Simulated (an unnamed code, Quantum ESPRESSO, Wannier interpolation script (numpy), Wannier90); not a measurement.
**Spin Hall response of ZrAl3**

Aim: the intrinsic spin Hall conductivity of ZrAl3 and its change with filling.

Program: the unnamed code. Level of theory: PBE, plane waves, spinors with spin–orbit coupling; Wannier interpolation. Results are calculated unless marked as measured.

## (1) Starting point

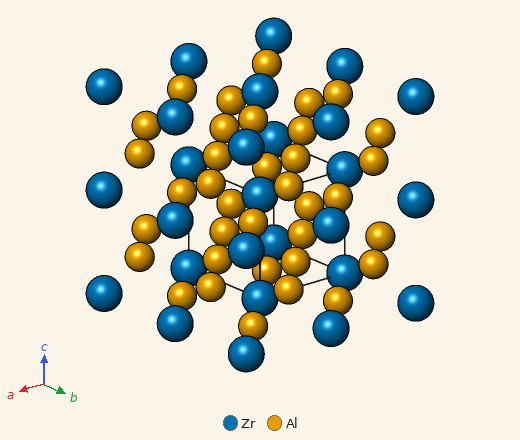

The cell as given, from a free direction (zirconium blue, aluminium orange). 2×2×2 cells are drawn. Some periodic images of atoms are drawn too.

The cell is taken from the Materials Project. The cell comes from a database of computed structures and need not be a phase that has been made.

## (2) The state with spin–orbit coupling

A spin Hall current needs spin–orbit coupling here, so the states are spinors from the start. The run fixes the density and the energy scale for the windows of the Wannier step. A path through the zone is solved too, as a test for the model.

Input file input.yaml:

```yaml
crystal:
  lattice:
    - [4.08195981, 0.0, 0.0]
    - [0.0, 4.08195981, 0.0]
    - [0.0, 0.0, 4.08195981]
  atoms:
    - { symbol: Zr, position: [0.0, 0.0, 0.0] }
    - { symbol: Al, position: [0.0, 0.5, 0.5] }
    - { symbol: Al, position: [0.5, 0.0, 0.5] }
    - { symbol: Al, position: [0.5, 0.5, 0.0] }
kpoints:
  mp_grid: { grid: [4, 4, 4] }
  band_path:
    path:
      - [0.0, 0.0, 0.0]
      - [0.0, 0.5, 0.0]
      - [0.5, 0.5, 0.0]
      - [0.0, 0.0, 0.0]
      - [0.5, 0.5, 0.5]
      - [0.0, 0.5, 0.0]
    npoints: 15
scf:
  occupations: { method: fermi_dirac, width: 0.05 }
  n_extra_bands: 31
  max_iter: 120
hamiltonian:
  xc: pbe
magnetization:
  noncollinear: true
  spin_orbit: true
output:
  write_bands: true
  eigenvalues: true
checkpoint:
  write: ck
```

Started as:

```console
> dft run input.yaml --threads 4 --pin off --max-ram 9216MiB --backend cpu --events-out ev --progress --plain --runs-dir out
```

Numbers of over 12 decimals in the logs are rounded to 6 here.

The program printed:

```text
scf.n_extra_bands = 31 over 21 filled bands (N_el = 21.0): the run solves 52 bands
Engine: dft, aarch64-unknown-linux-gnu
Pseudopotentials: kind: paw_fr
Pseudopotential: Zr, paw_fr, valence charge 12, recommended cutoff 420 eV (normal), Zr.paw#standard-fr
Pseudopotential: Al, paw_fr, valence charge 3, recommended cutoff 420 eV (normal), Al.paw#standard-fr
Functional definition: PBE
  parameter kappa = 0.804
  parameter beta = 0.066725
  exchange = pbe_x(kappa = kappa, mu = beta*pi^2/3)
  correlation = pbe_c(beta = beta)
non-collinear run that drives no moment, with spin-orbit: no starting moment large enough to seed its density (crystal.atoms[].spin), no starting occupations that ask for one, no magnetisation constraint and no magnetic field, so the semilocal B_xc is pinned to zero
Crystal: 4 atoms, lattice volume = 68.015 Å³
Basis set: ecut = 420 eV, 1357 PW (Γ)
Bands: 52, of which v1, the nominal top of the filled ones, is band 21 counted from 1 (20 counted from 0)
Symmetry: 48 space group operations + 48 with time reversal
Magnetic group: BNS 221.93 (UNI 1595), of the structure as read, at distance tolerance 4.1e-5 Å
k-points: 10 of 64
Projection manifold: j_resolved (fully-relativistic pseudo-atomic orbitals)
Non-local potential: Zr, projectors of the file, l = 0: 3, l = 1: 4, l = 2: 4, l = 3: 4
Non-local potential: Al, projectors of the file, l = 0: 2, l = 1: 4, l = 2: 2
PAW form: soft (Blöchl's): semilocal exchange-correlation on the pseudo side does not see the compensation charge
PAW one-centre angular grid: Zr, 590 points (default); XC on 64 Gauss nodes
PAW one-centre angular grid: Al, 110 points (default); XC on 64 Gauss nodes
Initial density: superposition of atomic densities (chi_scale 0.1, normalization cell, long waves kept (reshape's long-wave potential 0.00 eV rms))
Initial wavefunctions: pseudopotential atomic-orbital guess
Functional: x = pbe(κ = 0.804, μ = 0.219515), c = pbe(β = 0.066725)
SCF iter   1: F=—  HF=-5799.420365 eV  |F-HF|=—  |Δ(HF+E_count)|=         —  Δρ=2.84e-2  dr2=9.35e-1  dr2_m=0.00e0 (ungated)  ethr=3.10e-3  |M|=0.00e0 ∫|m|=0.00e0 μB  |m|>n=0.0e0 m-floor=0.0e0 τ_xc=0.0e0  β_m=0.30  ⟨swp⟩=5.4  Hψ=1536  notcnv=0  defer=96
preconditioner: auto → Kerker (q_TF=auto, 2.243 Å⁻¹)  [metal: Δε(μ)=0.061 eV  Ē_g=10.462 eV  σ=0.050 eV  W_gap=0.28  n_scr=18 (ndim 8)  ℏωp=16.2 eV  f_vac=0.000  D(μ)=1.82/eV (n_scr^D=18)]
spin=Noncollinear: Kerker preconditioning applied to the charge; magnetization (m_x, m_y, m_z) channels mix plain (no charge-response kernel on spin).
SCF iter   2: F=—  HF=-5799.311962 eV  |F-HF|=—  |Δ(HF+E_count)|=   1.08e-1  Δρ=2.22e-2  dr2=5.43e-1  dr2_m=0.00e0 (ungated)  ethr=3.10e-3  |M|=0.00e0 ∫|m|=0.00e0 μB  |m|>n=0.0e0 m-floor=0.0e0 τ_xc=0.0e0  β_m=0.65  ⟨swp⟩=1.0  Hψ=300  notcnv=0  defer=102
preconditioner: auto → Resta (q_TF=auto, 2.243 Å⁻¹)  ε∞=3.4  [insulator: Δε(μ)=0.628 eV  Ē_g=10.472 eV  σ=0.050 eV  W_gap=0.59  n_scr=18 (ndim 8)  ℏωp=16.2 eV  f_vac=0.000  D(μ)=1.90/eV (n_scr^D=18)  ε∞_Penn≈3.4]
spin=Noncollinear: Resta preconditioning applied to the charge; magnetization (m_x, m_y, m_z) channels mix plain (no charge-response kernel on spin).
SCF iter   3: F=—  HF=-5799.107979 eV  |F-HF|=—  |Δ(HF+E_count)|=   2.04e-1  Δρ=3.70e-3  dr2=1.90e-2  dr2_m=0.00e0 (ungated)  ethr=2.59e-3  |M|=0.00e0 ∫|m|=0.00e0 μB  |m|>n=0.0e0 m-floor=0.0e0 τ_xc=0.0e0  β_m=0.63  ⟨swp⟩=2.6  Hψ=259  notcnv=0  defer=112
SCF iter   4: F=—  HF=-5799.102678 eV  |F-HF|=—  |Δ(HF+E_count)|=   5.30e-3  Δρ=1.13e-3  dr2=4.65e-4  dr2_m=0.00e0 (ungated)  ethr=9.03e-5  |M|=0.00e0 ∫|m|=0.00e0 μB  |m|>n=0.0e0 m-floor=0.0e0 τ_xc=0.0e0  β_m=0.78  ⟨swp⟩=1.8  Hψ=272  notcnv=0  defer=204
SCF iter   5: F=—  HF=-5799.102615 eV  |F-HF|=—  |Δ(HF+E_count)|=   6.27e-5  Δρ=2.08e-4  dr2=3.49e-5  dr2_m=0.00e0 (ungated)  ethr=2.21e-6  |M|=0.00e0 ∫|m|=0.00e0 μB  |m|>n=0.0e0 m-floor=0.0e0 τ_xc=0.0e0  β_m=0.86  ⟨swp⟩=2.0  Hψ=258  notcnv=0  defer=204
SCF iter   6: F=—  HF=-5799.102607 eV  |F-HF|=—  |Δ(HF+E_count)|=   8.27e-6  Δρ=2.48e-5  dr2=4.65e-7  dr2_m=0.00e0 (ungated)  ethr=1.66e-7  |M|=0.00e0 ∫|m|=0.00e0 μB  |m|>n=0.0e0 m-floor=0.0e0 τ_xc=0.0e0  β_m=0.93  ⟨swp⟩=2.3  Hψ=293  notcnv=0  defer=204
SCF iter   7: F=-5799.102607 eV  HF=-5799.102607 eV  |F-HF|=7.14e-10  |Δ(HF+E_count)|=   2.19e-8  Δρ=2.73e-6  dr2=4.39e-9  dr2_m=0.00e0 (ungated)  ethr=4.76e-10  |M|=0.00e0 ∫|m|=0.00e0 μB  |m|>n=0.0e0 m-floor=0.0e0 τ_xc=0.0e0  ⟨swp⟩=11.0  Hψ=1393  notcnv=0
SCF 1 converged in 7 iterations: F = -5799.102607 eV  dr2 = 4.39e-9
  greatest PAW one-centre occupation: 0.996 electrons in one spin orbital (limit 2), on the Zr atom at site 0 (counted from 0), in its partial waves of l = 0
NSCF: frozen V_eff on 76 k-points
SCF converged after 7 iterations
Magnetization: |M| = 0.0000 μB,  M = (+0.0000, +0.0000, +0.0000) μB
Absolute magnetization: 0.0000 μB (∫|m|)
  site 0: m = (+0.0000, +0.0000, +0.0000) μB, |m| = 0.0000 μB  (R = 1.19 Å)
  site 1: m = (+0.0000, +0.0000, +0.0000) μB, |m| = 0.0000 μB  (R = 1.19 Å)
  site 2: m = (+0.0000, +0.0000, +0.0000) μB, |m| = 0.0000 μB  (R = 1.19 Å)
  site 3: m = (+0.0000, +0.0000, +0.0000) μB, |m| = 0.0000 μB  (R = 1.19 Å)
Free energy (F): -5799.102607 eV
Harris-Foulkes:  -5799.102607 eV  (|F-HF|=7.14e-10)
Internal energy: -5799.085366 eV  (E = F + TS)
E sigma→0 (E₀):  -5799.093986 eV
Entropy (-TS):   -0.017241 eV (-4.310 meV/atom)
Fermi energy:    11.133596 eV
--- Per-component energies (eV) ---
  E_band       = -83.337998
  E_kinetic    = 405.429279
  E_local      = -857.542383  (includes V_loc(G=0)·N_el)
  E_nonlocal   = 111.862507
  E_hartree    = 314.759567
  E_xc         = -282.718621
  E_vxc        = -280.359625  (∫ρ·V_xc dr)
  E_paw        = -4357.697346  (= ΣΔE_a)
  E_vpaw       = -92.246266  (= ΣTr[D̂ρ^β])
  E_aug_tail   = 0.000018  (compensation charges beyond the density's cutoff)
  E_ewald      = -1133.178387
  E_smearing   = -0.017241  (= −TS)
  E_closure    = 0.000000  (closes the sum)
  Σ components = -5799.102607   (vs F -5799.102607, Δ=0.00e0)
--- Band table (eV; the first three rows and the last of 10) ---
  k-point 0: bands = [... 17 lower, 8.9706, 8.9706, 8.9706, 11.1945, 11.1945, 11.1945, 11.1945, 11.2548, ... 27 higher]
  k-point 1: bands = [... 17 lower, 8.6123, 9.8409, 9.8409, 11.3910, 11.3910, 11.3964, 11.3964, 11.4723, ... 27 higher]
  k-point 2: bands = [... 17 lower, 8.3011, 11.3233, 11.3233, 11.6029, 11.6029, 11.7425, 11.7425, 11.8502, ... 27 higher]
  k-point 9: bands = [... 17 lower, 7.8433, 8.0103, 8.0103, 8.0103, 8.0103, 11.7488, 11.7488, 12.9586, ... 27 higher]
```

It took 12 s on 4 threads of Arm Neoverse V1, shared host; peak memory 0.59 GiB; 45 s of CPU time.

In the SCF lines HF is the Harris–Foulkes energy and dr2 the Hartree energy of the density residual, in eV; the loop may stop once dr2 is under the threshold and the program's other checks hold. Hψ counts applications of the Hamiltonian.

This step gave:

- Fermi energy: 11.13 eV

The run, held to time reversal, converged; its Fermi energy lies at 11.13 eV on this program's zero.

## (3) Overlaps and projections

The dense sums are done on a tight-binding model made from this coarse mesh. The frozen window covers the Fermi energy, where the model has to be best; the outer window reaches high to give the trial orbitals states to project on.

Trial orbitals: Zr 5s, Zr 5p, Zr 4d, Al 3s and Al 3p (42 spinor functions). The windows are counted from the Fermi energy of the run before: outer to 37.6 eV above it, frozen to 2.0 eV.

input.yaml, the sections that differ from step 2:

```yaml
kpoints:
  mp_grid: { grid: [4, 4, 4] }
checkpoint:
  read: ck
output:
  wannier:
    kmesh: [3, 3, 3]
    projections:
      - { species: Zr, l: s, shell: 5 }
      - { species: Zr, l: p, shell: 5 }
      - { species: Zr, l: d, shell: 4 }
      - { species: Al, l: s, shell: 3 }
      - { species: Al, l: p, shell: 3 }
    seedname: w
    disentanglement: { window: [0.39, 48.76], frozen_window: [0.39, 13.13] }
# crystal, scf, hamiltonian, magnetization: as in step 2
```

The program printed:

```text
Zr: the file doesn't list 5p, so it is added from the neutral free atom; the dataset's partial waves leave at most 3.6e-4 of an orbital's norm unspanned inside its sphere
[...]
Crystal: 4 atoms, lattice volume = 68.015 Å³
Basis set: ecut = 420 eV, 1357 PW (Γ)
Bands: 52, of which v1, the nominal top of the filled ones, is band 21 counted from 1 (20 counted from 0)
[... 1 set-up line left out ...]
[...]
k-points: 10 of 64
Projection manifold: j_resolved (fully-relativistic pseudo-atomic orbitals)
[...]
Stability of the state it starts from, as read at its close in the noncollinear treatment: not read negative (Ritz values of 1 − χ₀K, real part plus size of imaginary part, from 0.96 to 1.2, by its mixing steps under the symmetry group of the SCF that read it)
[...]
iter 1 solved again at ethr=4.68e-7 eV; its pass at ethr=3.10e-3 eV (dr2=9.83e-5 eV) is discarded
SCF iter   1: F=—  HF=-5799.102610 eV  |F-HF|=—  |Δ(HF+E_count)|=         —  Δρ=2.93e-6  dr2=4.24e-9  dr2_m=0.00e0 (ungated)  ethr=4.68e-7  |M|=0.00e0 ∫|m|=0.00e0 μB  |m|>n=0.0e0 m-floor=0.0e0 τ_xc=0.0e0  β_m=0.30  ⟨swp⟩=5.5  Hψ=2263  notcnv=0  defer=4
eigensolver tolerance schedule: the retry pair's looser diagonalisation over-reported the residual by 23192.98 of it (diagonalisation noise at an unbounded share of the residual, at the tolerance the schedule requests for it); recorded, not acted on — ethr = c·dr2/N_el stays at c = 1.0e-1
[...]
SCF iter   2: F=-5799.102607 eV  HF=-5799.102607 eV  |F-HF|=6.30e-10  |Δ(HF+E_count)|=   2.83e-6  Δρ=2.11e-6  dr2=2.47e-9  dr2_m=0.00e0 (ungated)  ethr=2.02e-11  |M|=0.00e0 ∫|m|=0.00e0 μB  |m|>n=0.0e0 m-floor=0.0e0 τ_xc=0.0e0  ⟨swp⟩=9.3  Hψ=1164  notcnv=0
SCF 1 converged in 2 iterations: F = -5799.102607 eV  dr2 = 2.47e-9
[...]
NSCF: frozen V_eff on 6 k-points
the Wannier pass solved 6 of the 27 points of its mesh, and has the states at the others by symmetry: states obtained by the crystal's operations at points that were solved too leave a residual of 3.61e-13 eV (read by the count's bands and the next), within 5.56e-6 eV
[...]
SCF converged after 2 iterations
Magnetization: |M| = 0.0000 μB,  M = (+0.0000, +0.0000, +0.0000) μB
Absolute magnetization: 0.0000 μB (∫|m|)
  site 0: m = (+0.0000, +0.0000, +0.0000) μB, |m| = 0.0000 μB  (R = 1.19 Å)
  site 1: m = (+0.0000, +0.0000, +0.0000) μB, |m| = 0.0000 μB  (R = 1.19 Å)
  site 2: m = (+0.0000, +0.0000, +0.0000) μB, |m| = 0.0000 μB  (R = 1.19 Å)
  site 3: m = (+0.0000, +0.0000, +0.0000) μB, |m| = 0.0000 μB  (R = 1.19 Å)
Free energy (F): -5799.102607 eV
[...]
Internal energy: -5799.085366 eV  (E = F + TS)
E sigma→0 (E₀):  -5799.093986 eV
Entropy (-TS):   -0.017241 eV (-4.310 meV/atom)
Fermi energy:    11.133599 eV
[...]
--- Band table (eV; the first three rows and the last of 10) ---
  k-point 0: bands = [... 17 lower, 8.9706, 8.9706, 8.9706, 11.1945, 11.1945, 11.1945, 11.1945, 11.2548, ... 27 higher]
  k-point 1: bands = [... 17 lower, 8.6123, 9.8409, 9.8409, 11.3910, 11.3910, 11.3964, 11.3964, 11.4723, ... 27 higher]
  k-point 2: bands = [... 17 lower, 8.3011, 11.3233, 11.3233, 11.6029, 11.6029, 11.7425, 11.7425, 11.8502, ... 27 higher]
  k-point 9: bands = [... 17 lower, 7.8433, 8.0103, 8.0103, 8.0103, 8.0103, 11.7488, 11.7488, 12.9586, ... 27 higher]
```

It took 17 s on 4 threads; peak memory 0.87 GiB.

The run wrote the overlaps, projections and energies for the next step.

## (4) Sums over the zone

Now the model is summed over the zone. Several meshes show the convergence; the finer ones use the symmetry of the state to skip equivalent points.

A script picks the subspace from the projections, lowers the spread by a short descent, and takes spin and orbital operators from the orthonormalised projections. Pairs of states closer than 0.02 eV are damped in the spin and orbital sums (the key broadening serves the optics alone). Meshes are rounded to multiples of the Wannier mesh, and the results are averaged over the point group, which imposes its zeros and equalities. The tops of the windows are set anew from the energies on the Wannier mesh. 

Input file berry.in:

```
seed = w
model = projections
fermi_energy = 11.13360
temperature = 300
threads = 4
electrons = 13
meshes = 24 24 24  51 51 51  78 78 78
reduce_mesh = true
outer_window = 0.39 48.67
frozen_window = 0.39 13.13
subspace_iterations = 15
spread_steps = 150
start = atomic
broadening = 0.1
bands_file = bands.tsv
path = 0 0 0  0 0.5 0  0.5 0.5 0  0 0 0  0.5 0.5 0.5  0 0.5 0
check_window = 1.5
```

Started as:

```console
> python berry.py berry.in
```

The program printed:

```text
Wannier interpolation of Berry-phase quantities

 bands 136, functions 42, k-points 27 (3 3 3), neighbours 6
 states in the outer window: 118 to 122; frozen: 20 to 20
 subspace: Omega_I = 46.1272 A^2 after 15 iterations; least singular value of the projections 1.06e-01; spread descent 25 steps; share on the trial orbitals 0.9736
 total spread 76.4246 A^2
   n      centre (A)                     spread (A^2)
   1    0.0000    0.0000    0.0000     2.3979
   2    0.0000    0.0000    0.0000     2.3979
   3    0.0000    0.0000    0.0000     2.3879
   4    0.0000    0.0000    0.0000     2.3879
   5    0.0000    0.0000    0.0000     2.3840
   6    0.0000    0.0000    0.0000     2.3840
[...]
sums are averaged over 96 operations of the point group (48 with time reversal)
 Fermi level of the model for 13 electrons at 300 K: 10.9320 eV (-202 meV from the typed one)

 bands on the path within 1.5 eV of the Fermi level: miss against the run's own, r.m.s. 165.8 meV, largest 1151 meV (918 levels)
 model ready after 9 s

 anomalous Hall conductivity at the Fermi level (S/cm)
   mesh            T = 0: yz          zx          xy    |  T: yz          zx          xy       seconds   points summed
   24   24   24          0.0         0.0         0.0  |         0.0         0.0         0.0      16.0     13824
   51   51   51          0.0         0.0         0.0  |         0.0         0.0         0.0       5.3      4455
   78   78   78          0.0         0.0         0.0  |         0.0         0.0         0.0      17.8     15120
 mesh 24 24 24: spin Hall z:xy x:yz y:zx     -29.2     -29.2     -29.2; orbital    1723.5    1723.5    1723.5; Nernst   0.000   0.000   0.000
 mesh 51 51 51: spin Hall z:xy x:yz y:zx     -32.9     -32.9     -32.9; orbital    1751.7    1751.7    1751.7; Nernst   0.000   0.000   0.000
 mesh 78 78 78: spin Hall z:xy x:yz y:zx     -26.5     -26.5     -26.5; orbital    1756.4    1756.4    1756.4; Nernst   0.000   0.000   0.000
 largest part removed by the averaging on the shifted mesh 24 24 24 (noise of model and mesh): ahc 0, shc 7, ohc 120

 at the Fermi level, T = 300 K: states below 13.001, density of states 1.433 /eV a cell
[...]
plasma energies xx yy zz (eV):    7.016    7.016    7.016
[...]
spin Hall conductivity ((hbar/e) S/cm); rows current, columns field
   x         0.0        0.0        0.0
             0.0        0.0      -26.5
             0.0       26.5        0.0
   y         0.0        0.0       26.5
             0.0        0.0        0.0
           -26.5        0.0        0.0
   z         0.0      -26.5        0.0
            26.5        0.0        0.0
             0.0        0.0        0.0
 orbital (atom-centred) Hall conductivity ((hbar/e) S/cm); rows current, columns field
   x         0.0        0.0        0.0
             0.0        0.0     1756.4
             0.0    -1756.4        0.0
   y         0.0        0.0    -1756.4
             0.0        0.0        0.0
          1756.4        0.0        0.0
   z         0.0     1756.4        0.0
         -1756.4        0.0        0.0
             0.0        0.0        0.0
[...]
done after 48 s
```

Elapsed: 48 s, on 4 threads; peak memory 0.32 GiB.

The model misses the run's bands near the Fermi energy by more than 50 meV r.m.s. or 400 meV, so its sums are not taken as properties.

Numbers from this step:

```
least singular value of the projections            : 0.1056
miss along the path near the Fermi energy, r.m.s.  : 0.1658 eV
miss along the path near the Fermi energy, largest : 1.151 eV
```

## (5) What came out

* Hall conductivities: none obtained

**Reading.** No Hall value is taken from this chain: the model missed its limits, as told above.

[Logs and program files are shortened in this print: banners, set-up blocks, solver, clock and traceback lines can be left out without a mark of their own.]

[Logs are printed without paths, hosts, clocks, repeated set-up lines and the standing remarks that a program may print on its own settings, such as how far it seeks lower states.]

[Hosts, paths, dates, database ids (printed as entryN), source tags and the programs' standing remarks are cut or masked in the printed files.]

[Where a cell is said to come from a database of computed structures, the database is the Materials Project.]

[Lattice constants of own cells that a recipe calls measured were typed without a cited source.]

[This study's Quantum ESPRESSO runs used version 7.5.]
